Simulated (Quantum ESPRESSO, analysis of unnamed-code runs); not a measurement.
**AlN (P6_3mc):V_N, the line between charges +1/0 (Quantum ESPRESSO)**

How strongly does a change of charge (+1/0) at V_N couple to the lattice of AlN (P6_3mc)? Model: a cell of 72 host atoms with 1 N taken out.

Main program and level: Quantum ESPRESSO 7.5; Quantum ESPRESSO plane-wave DFT, LDA, GBRV 1.5 LDA potentials; two charge states of a defect supercell and the line between their minima.

## 1. The structure

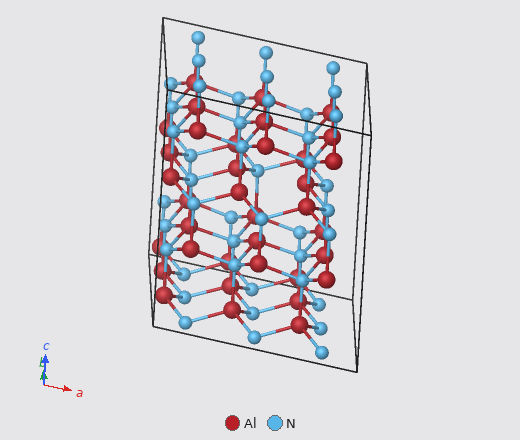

The cell as given, from a free direction (aluminium red, nitrogen blue). Some periodic images of atoms are drawn too.

The cell holds 71 atoms: 36 Al and 35 N. Cell: a = 9.277 Å, b = 9.277 Å, c = 9.906 Å, α = 90.0°, β = 90.0°, γ = 120.0°. It derives from AlN. Nearest the centre at fractional (0.556, 0.444, 0.440): Al57 at 1.88 Å, Al26 at 1.88 Å, Al34 at 1.90 Å, Al33 at 1.92 Å, N59 at 3.02 Å, N39 at 3.05 Å, N28 at 3.05 Å, N32 at 3.06 Å. The cell carries charge +1.

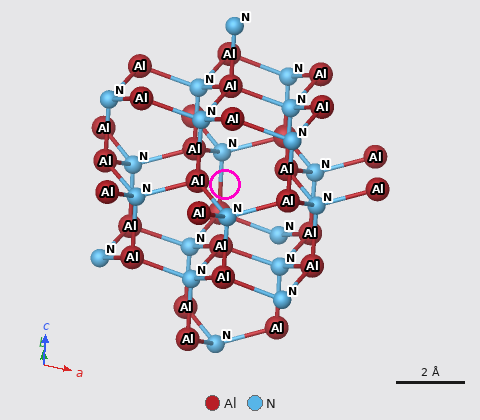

The atoms within 5 Å of the centre. A ring marks the centre wherever it is empty.

The host's cell was relaxed beforehand at this level; the supercell's shortest repeat is 9.3 Å, and it is sampled at the zone centre.

## 2. Relaxation at charge +1

Each charge is relaxed from slightly displaced atoms, without symmetry and at a held total moment; a net charge is offset by a uniform background.

Contents of pw.in:

```
&CONTROL
  calculation = 'relax'
  prefix = 'pwscf'
  outdir = './tmp'
  pseudo_dir = './pseudo'
  tprnfor = .true.
  disk_io = 'low'
  nstep = 90
  forc_conv_thr = 0.00047
  etot_conv_thr = 0.0001
/
&SYSTEM
  ibrav = 0
  nat = 71
  ntyp = 2
  ecutwfc = 45
  ecutrho = 360
  nbnd = 149
  occupations = 'smearing'
  smearing = 'fd'
  degauss = 0.00073499
  tot_charge = 1
  nosym = .true.
/
&ELECTRONS
  conv_thr = 7d-08
  electron_maxstep = 100
  mixing_beta = 0.5
/
&IONS
  ion_dynamics = 'bfgs'
/
ATOMIC_SPECIES
Al    26.9815 al_lda_v1.uspp.F.UPF
N     14.0070 n_lda_v1.2.uspp.F.UPF
CELL_PARAMETERS angstrom
   9.2774095709   -0.0000000020    0.0000000000
  -4.6387049355    8.0344724540    0.0000000000
   0.0000000000    0.0000000000    9.9064715423
ATOMIC_POSITIONS crystal
Al     0.2225030846    0.1116688545    0.2491642411
Al     0.1092467488    0.2213733734    0.4980778168
N      0.2235705263    0.1136132318    0.4396753896
N      0.1105651638    0.2231367365    0.1909610545
Al     0.2215240892    0.1093739679    0.7495350381
[... 2 atom lines left out ...]
N      0.1095478745    0.2198559576    0.6908314080
Al     0.2223011674    0.4440954516    0.2457685489
[... 1 atom line left out ...]
N      0.2193022810    0.4435524994    0.4389390338
[... 1 atom line left out ...]
Al     0.2229951994    0.4460955596    0.7486956647
[... 11 atom lines left out ...]
Al     0.5547158743    0.1109294797    0.2514826541
Al     0.4452536463    0.2216113305    0.4990212466
N      0.5565732137    0.1139554711    0.4397725709
N      0.4442825776    0.2228804913    0.1902378039
Al     0.5541966247    0.1090311966    0.7495618847
[... 2 atom lines left out ...]
N      0.4461405131    0.2222121426    0.6913040051
Al     0.5537920190    0.4450916794    0.2470231160
Al     0.4408694388    0.5549871120    0.4982166942
N      0.4468051190    0.5597464167    0.1891613065
Al     0.5547384855    0.4448279233    0.7503258320
[... 2 atom lines left out ...]
N      0.4435171584    0.5535868811    0.6908141083
Al     0.5550757889    0.7795925816    0.2498711786
[... 1 atom line left out ...]
N      0.5512693957    0.7756654896    0.4409700680
[... 1 atom line left out ...]
Al     0.5559898221    0.7761992716    0.7507588486
[... 4 atom lines left out ...]
Al     0.7755727947    0.2198367677    0.5014827363
[... 1 atom line left out ...]
N      0.7763500904    0.2216123166    0.1895723895
[... 4 atom lines left out ...]
Al     0.8862230958    0.4411566989    0.2506921280
Al     0.7778065612    0.5556889354    0.4984402089
N      0.8891207770    0.4434375994    0.4402042913
N      0.7748507020    0.5532851473    0.1924428811
Al     0.8883412647    0.4449889975    0.7495281659
[... 2 atom lines left out ...]
N      0.7803152331    0.5568260402    0.6909999886
Al     0.8866876536    0.7751977030    0.2510170720
Al     0.7792090099    0.8886261937    0.5003998299
N      0.8909282432    0.7793295608    0.4418157935
[... 4 atom lines left out ...]
N      0.7785415861    0.8904566236    0.6879316949
K_POINTS gamma
```

Launch:

```bash
OMP_NUM_THREADS=1 mpirun -n 4 pw.x -in pw.in > pw.out
```

The log of the run:

```text
[shortened: banners, details of potentials and solvers, and blank lines are left out]
     gamma-point specific algorithms are used
     bravais-lattice index     =            0
     lattice parameter (alat)  =      17.5318  a.u.
     unit-cell volume          =    4983.1010 (a.u.)^3
     number of atoms/cell      =           71
     number of atomic types    =            2
     number of electrons       =       282.00
     number of Kohn-Sham states=          149
     kinetic-energy cutoff     =      45.0000  Ry
     charge density cutoff     =     360.0000  Ry
     scf convergence threshold =      7.0E-08
     mixing beta               =       0.5000
     number of iterations used =            8  plain     mixing
     energy convergence thresh.=      1.0E-04
     force convergence thresh. =      4.7E-04
     Exchange-correlation= SLA  PZ   NOGX NOGC
                           (   1   1   0   0   0   0   0)
     nstep                     =           90
     crystal axes: (cart. coord. in units of alat)
               a(1) = (   1.000000  -0.000000   0.000000 )
               a(2) = (  -0.500000   0.866025   0.000000 )
               a(3) = (   0.000000   0.000000   1.067806 )
     PseudoPot. # 1 for Al read from file:
     al_lda_v1.uspp.F.UPF
     Pseudo is Ultrasoft + core correction, Zval =  3.0
[...]
PseudoPot. # 2 for N  read from file:
     n_lda_v1.2.uspp.F.UPF
     Pseudo is Ultrasoft + core correction, Zval =  5.0
     atomic species   valence    mass     pseudopotential
     Al                3.00    26.98150     Al( 1.00)
     N                 5.00    14.00700     N ( 1.00)
     No symmetry found
     site n.     atom                  positions (alat units)
         1        Al     tau(   1) = (   0.1666687   0.0967081   0.2660590  )
         2        Al     tau(   2) = (  -0.0014399   0.1917150   0.5318504  )
         3        N      tau(   3) = (   0.1667639   0.0983919   0.4694879  )
         4        N      tau(   4) = (  -0.0010032   0.1932421   0.2039093  )
[...]
number of k points=     1  Fermi-Dirac smearing, width (Ry)=  0.0007
                       cart. coord. in units 2pi/alat
        k(    1) = (   0.0000000   0.0000000   0.0000000), wk =   2.0000000
     Dense  grid:   287232 G-vectors     FFT dimensions: ( 108, 108, 120)
     Smooth grid:   101602 G-vectors     FFT dimensions: (  75,  75,  80)
     starting charge     282.9208, renormalised to     282.0000
     Self-consistent Calculation
     iteration #  1     ecut=    45.00 Ry     beta= 0.50
     total energy              =    -945.50199599 Ry
     estimated scf accuracy    <      23.60276487 Ry
     iteration #  2     ecut=    45.00 Ry     beta= 0.50
     total energy              =    -952.45765800 Ry
     estimated scf accuracy    <       2.83605988 Ry
     iteration #  3     ecut=    45.00 Ry     beta= 0.50
     total energy              =    -952.70767971 Ry
     estimated scf accuracy    <       0.25870406 Ry
[...]
c_bands:  1 eigenvalues not converged
[...]
[... 70 further cycles ...]
[...]
estimated scf accuracy    <       0.00000022 Ry
     iteration #  4     ecut=    45.00 Ry     beta= 0.50
     total energy              =    -952.79980494 Ry
     estimated scf accuracy    <       0.00000002 Ry
     iteration #  5     ecut=    45.00 Ry     beta= 0.50
     total energy              =    -952.79980494 Ry
     estimated scf accuracy    <          3.4E-09 Ry
     iteration #  6     ecut=    45.00 Ry     beta= 0.50
     End of self-consistent calculation
          k = 0.0000 0.0000 0.0000 ( 12749 PWs)   bands (ev):
    -8.1843  -7.2913  -7.2519  -6.9550  -6.9539  -6.8945  -6.8937  -6.8402
    -6.7752  -6.2621  -6.2612  -6.2570  -6.2332  -6.2324  -6.2212  -6.2204
    -6.1417  -6.1409  -6.1366  -6.1312  -5.9739  -5.8280  -5.6532  -5.5477
    -5.5472  -5.4698  -5.4693  -5.4292  -5.4255  -5.4160  -5.3661  -5.3654
[...]
the Fermi energy is     7.5949 ev
!    total energy              =    -952.79980483 Ry
     estimated scf accuracy    <          2.5E-10 Ry
     smearing contrib. (-TS)   =       0.00000000 Ry
     internal energy E=F+TS    =    -952.79980483 Ry
     The total energy is F=E-TS. E is the sum of the following terms:
     one-electron contribution =     -51.98809348 Ry
     hartree contribution      =     206.10499207 Ry
     xc contribution           =    -346.73178747 Ry
     ewald contribution        =    -760.18491594 Ry
     convergence has been achieved in   6 iterations
     Forces acting on atoms (cartesian axes, Ry/au):
     atom    1 type  1   force =    -0.00012895   -0.00018182    0.00018705
     atom    2 type  1   force =    -0.00008874   -0.00001129   -0.00017107
     atom    3 type  2   force =     0.00004558    0.00008515   -0.00002730
     atom    4 type  2   force =     0.00028118    0.00013433    0.00003548
[...]
Total force =     0.002306     Total SCF correction =     0.000025
     Energy error            =      1.2E-05 Ry
     Gradient error          =      5.4E-04 Ry/Bohr
     number of scf cycles    =  12
     number of bfgs steps    =  11
     energy             old  =    -952.7997929447 Ry
     energy             new  =    -952.7998048291 Ry
     CASE: energy            _new < energy            _old
     new trust radius        =       0.0030783451 bohr
     new conv_thr            =       0.0000000007 Ry
ATOMIC_POSITIONS (crystal)
Al               0.2206184493        0.1108534208        0.2483854115
Al               0.1096634185        0.2217179896        0.4999851401
N                0.2221349501        0.1123786727        0.4401077028
N                0.1105631527        0.2222579156        0.1903792840
[...]
Self-consistent Calculation
     iteration #  1     ecut=    45.00 Ry     beta= 0.50
     total energy              =    -952.79981201 Ry
     estimated scf accuracy    <       0.00000544 Ry
     iteration #  2     ecut=    45.00 Ry     beta= 0.50
     total energy              =    -952.79981273 Ry
     estimated scf accuracy    <       0.00000070 Ry
     iteration #  3     ecut=    45.00 Ry     beta= 0.50
     total energy              =    -952.79981297 Ry
     estimated scf accuracy    <       0.00000016 Ry
     iteration #  4     ecut=    45.00 Ry     beta= 0.50
     total energy              =    -952.79981300 Ry
     estimated scf accuracy    <       0.00000001 Ry
     iteration #  5     ecut=    45.00 Ry     beta= 0.50
     total energy              =    -952.79981300 Ry
     estimated scf accuracy    <          2.8E-09 Ry
     iteration #  6     ecut=    45.00 Ry     beta= 0.50
     End of self-consistent calculation
          k = 0.0000 0.0000 0.0000 ( 12749 PWs)   bands (ev):
    -8.1843  -7.2916  -7.2519  -6.9553  -6.9544  -6.8944  -6.8936  -6.8397
    -6.7757  -6.2627  -6.2620  -6.2576  -6.2334  -6.2325  -6.2211  -6.2202
    -6.1412  -6.1406  -6.1361  -6.1306  -5.9740  -5.8281  -5.6536  -5.5480
    -5.5477  -5.4695  -5.4694  -5.4291  -5.4253  -5.4158  -5.3660  -5.3655
[...]
the Fermi energy is     7.5948 ev
!    total energy              =    -952.79981300 Ry
     estimated scf accuracy    <          1.9E-10 Ry
     smearing contrib. (-TS)   =       0.00000000 Ry
     internal energy E=F+TS    =    -952.79981300 Ry
     The total energy is F=E-TS. E is the sum of the following terms:
     one-electron contribution =     -51.98152987 Ry
     hartree contribution      =     206.10166798 Ry
     xc contribution           =    -346.73189733 Ry
     ewald contribution        =    -760.18805378 Ry
     convergence has been achieved in   6 iterations
     Forces acting on atoms (cartesian axes, Ry/au):
     atom    1 type  1   force =    -0.00013193   -0.00006000    0.00012121
     atom    2 type  1   force =    -0.00005973    0.00007474   -0.00011378
     atom    3 type  2   force =     0.00000645    0.00007046   -0.00010669
     atom    4 type  2   force =     0.00019702    0.00013217    0.00001751
[...]
Total force =     0.001812     Total SCF correction =     0.000021
     Energy error            =      8.2E-06 Ry
     Gradient error          =      3.8E-04 Ry/Bohr
     bfgs converged in  13 scf cycles and  12 bfgs steps
     (criteria: energy <  1.0E-04 Ry, force <  4.7E-04 Ry/Bohr)
     End of BFGS Geometry Optimization
     Final energy             =    -952.7998129977 Ry
Begin final coordinates
ATOMIC_POSITIONS (crystal)
Al               0.2206184493        0.1108534208        0.2483854115
Al               0.1096634185        0.2217179896        0.4999851401
N                0.2221349501        0.1123786727        0.4401077028
N                0.1105631527        0.2222579156        0.1903792840
[...]
End final coordinates
   JOB DONE.
```

Run time: 5.5 min. Hardware: 4 MPI ranks of Arm Neoverse N1, shared host; peak memory 1.1 GiB; 22 min of CPU time.

The steps of the relaxation:

```tsv
step	energy less that of the first step (eV)
0	0.0000
1	-0.4970
2	-0.5780
3	-0.5923
4	-0.6012
5	-0.6051
6	-0.6075
7	-0.6088
8	-0.6096
9	-0.6100
10	-0.6102
11	-0.6104
12	-0.6105
```

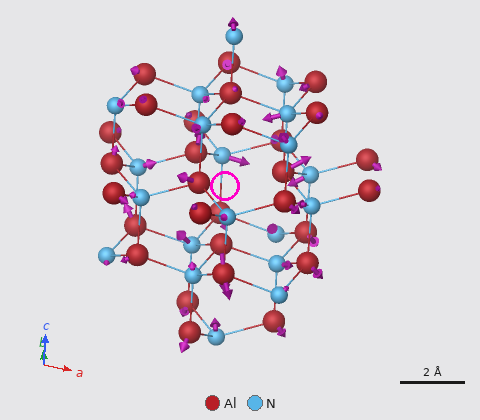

Displacements in the relaxation near the centre, exaggerated; the longest in the cell stands for 0.08 Å. A ring marks the centre wherever it is empty.

The atoms that moved most (Å):

```tsv
atom	dx	dy	dz	length
Al33	0.015	-0.004	-0.074	0.076
N7	0.028	0.020	0.032	0.047
N35	-0.008	-0.033	0.027	0.044
N43	0.027	-0.013	0.030	0.042
Al57	0.031	0.019	0.022	0.042
Al26	-0.014	-0.035	0.016	0.041
Al64	0.002	0.031	-0.026	0.041
N42	0.037	0.015	-0.009	0.040
```

Levels next to the filling edge at the end (bands from 1, the run's own zero):

```tsv
spin	band	energy (eV)	filled by count
both	137	6.444	yes
both	138	6.761	yes
both	139	6.762	yes
both	140	6.929	yes
both	141	6.956	yes
both	142	10.985	no
both	143	11.332	no
both	144	11.335	no
both	145	11.522	no
both	146	11.917	no
```

First to last step the energy falls by 0.610 eV; the largest move, 0.08 Å, is that of Al33.

## 3. Relaxation at charge 0

The state with one electron more starts from the ideal cell with other random displacements.

Contents of pw.in:

```
&CONTROL
  calculation = 'relax'
  prefix = 'pwscf'
  outdir = './tmp'
  pseudo_dir = './pseudo'
  tprnfor = .true.
  disk_io = 'low'
  nstep = 90
  forc_conv_thr = 0.00047
  etot_conv_thr = 0.0001
/
&SYSTEM
  ibrav = 0
  nat = 71
  ntyp = 2
  ecutwfc = 45
  ecutrho = 360
  nbnd = 150
  occupations = 'smearing'
  smearing = 'fd'
  degauss = 0.00073499
  nspin = 2
  starting_magnetization(1) = 0.1667
  starting_magnetization(2) = 0.1
  tot_magnetization = 1
  nosym = .true.
/
&ELECTRONS
  conv_thr = 7d-08
  electron_maxstep = 100
  mixing_beta = 0.3
/
&IONS
  ion_dynamics = 'bfgs'
/
ATOMIC_SPECIES
Al    26.9815 al_lda_v1.uspp.F.UPF
N     14.0070 n_lda_v1.2.uspp.F.UPF
CELL_PARAMETERS angstrom
   9.2774095709   -0.0000000020    0.0000000000
  -4.6387049355    8.0344724540    0.0000000000
   0.0000000000    0.0000000000    9.9064715423
ATOMIC_POSITIONS crystal
Al     0.2190527921    0.1115952096    0.2496465375
Al     0.1107496594    0.2222941660    0.4982763703
[... 23 atom lines left out ...]
Al     0.4431831770    0.2214951744    0.4968284692
[... 5 atom lines left out ...]
N      0.4453267278    0.2223483372    0.6898964946
Al     0.5536999914    0.4443196158    0.2509021897
Al     0.4435976512    0.5551313049    0.4992446483
N      0.4431345989    0.5525814767    0.1900642387
[... 21 atom lines left out ...]
Al     0.7760245802    0.5557727867    0.4978366609
[... 13 atom lines left out ...]
N      0.7781998669    0.8865519404    0.6920441958
K_POINTS gamma
```

The log of the run:

```text
[shortened: banners, details of potentials and solvers, and blank lines are left out]
[banner, memory and clock lines left out]
     gamma-point specific algorithms are used
     one sub-group per band group will be used
     bravais-lattice index     =            0
     lattice parameter (alat)  =      17.5318  a.u.
     unit-cell volume          =    4983.1010 (a.u.)^3
     number of atoms/cell      =           71
     number of atomic types    =            2
     number of electrons       =       283.00 (up: 142.00, down: 141.00)
     number of Kohn-Sham states=          150
     kinetic-energy cutoff     =      45.0000  Ry
     charge density cutoff     =     360.0000  Ry
     scf convergence threshold =      7.0E-08
     mixing beta               =       0.3000
     number of iterations used =            8  plain     mixing
     energy convergence thresh.=      1.0E-04
     force convergence thresh. =      4.7E-04
     Exchange-correlation= SLA  PZ   NOGX NOGC
                           (   1   1   0   0   0   0   0)
     nstep                     =           90
     crystal axes: (cart. coord. in units of alat)
               a(1) = (   1.000000  -0.000000   0.000000 )
               a(2) = (  -0.500000   0.866025   0.000000 )
               a(3) = (   0.000000   0.000000   1.067806 )
     PseudoPot. # 1 for Al read from file:
     al_lda_v1.uspp.F.UPF
     Pseudo is Ultrasoft + core correction, Zval =  3.0
[...]
PseudoPot. # 2 for N  read from file:
     n_lda_v1.2.uspp.F.UPF
     Pseudo is Ultrasoft + core correction, Zval =  5.0
     atomic species   valence    mass     pseudopotential
[...]
number of bfgs steps    =  10
     energy             old  =    -952.0105429825 Ry
     energy             new  =    -952.0105712613 Ry
     CASE: energy            _new < energy            _old
     new trust radius        =       0.0015447274 bohr
[...]
ATOMIC_POSITIONS (crystal)
Al               0.2232474131        0.1118918208        0.2485789073
[...]
Self-consistent Calculation
     iteration #  1     ecut=    45.00 Ry     beta= 0.30
     total energy              =    -952.01058293 Ry
     estimated scf accuracy    <       0.00000704 Ry
     total magnetization       =     1.00 Bohr mag/cell
[...]
iteration #  6     ecut=    45.00 Ry     beta= 0.30
[...]
k = 0.0000 0.0000 0.0000 ( 12749 PWs)   bands (ev):
    -8.2003  -7.2914  -7.2622  -6.9320  -6.9315  -6.9164  -6.9156  -6.9105
[...]
k = 0.0000 0.0000 0.0000 ( 12749 PWs)   bands (ev):
    -8.1905  -7.2744  -7.2591  -6.9191  -6.9178  -6.9107  -6.9089  -6.9087
[...]
the spin up/dw Fermi energies are    10.9228    7.6085 ev
!    total energy              =    -952.01058284 Ry
     estimated scf accuracy    <          6.9E-10 Ry
[...]
total magnetization       =     1.00 Bohr mag/cell
     absolute magnetization    =     1.06 Bohr mag/cell
     convergence has been achieved in   6 iterations
     Forces acting on atoms (cartesian axes, Ry/au):
     atom    1 type  1   force =    -0.00002504   -0.00010198    0.00020057
[...]
Total force =     0.002068     Total SCF correction =     0.000039
[...]
bfgs converged in  12 scf cycles and  11 bfgs steps
[...]
End of BFGS Geometry Optimization
     Final energy             =    -952.0105828444 Ry
[...]
ATOMIC_POSITIONS (crystal)
Al               0.2232474131        0.1118918208        0.2485789073
```

Wall time 10 min (4 MPI ranks); peak memory 1.3 GiB; 41 min of CPU time.

Step by step:

```tsv
step	energy less that of the first step (eV)
0	0.0000
1	-0.4633
2	-0.5849
3	-0.6138
4	-0.6347
5	-0.6530
6	-0.6614
7	-0.6653
8	-0.6683
9	-0.6692
10	-0.6696
11	-0.6697
```

The atoms that moved most (Å):

```tsv
atom	dx	dy	dz	length
Al33	0.024	-0.007	-0.098	0.101
Al26	0.005	0.058	0.058	0.083
Al34	0.048	-0.024	0.052	0.075
Al57	-0.033	-0.030	0.048	0.066
N28	-0.011	-0.023	-0.051	0.057
Al30	-0.024	-0.017	-0.043	0.052
N59	0.022	-0.001	-0.046	0.051
N58	-0.045	-0.020	-0.011	0.050
```

(Part 1 of 2 ends here.)

[Logs are printed without paths, hosts, clocks, repeated set-up lines and the standing remarks that a program may print on its own settings, such as how far it seeks lower states.]

[Hosts, paths, dates, database ids (printed as entryN), source tags and the programs' standing remarks are cut or masked in the printed files.]
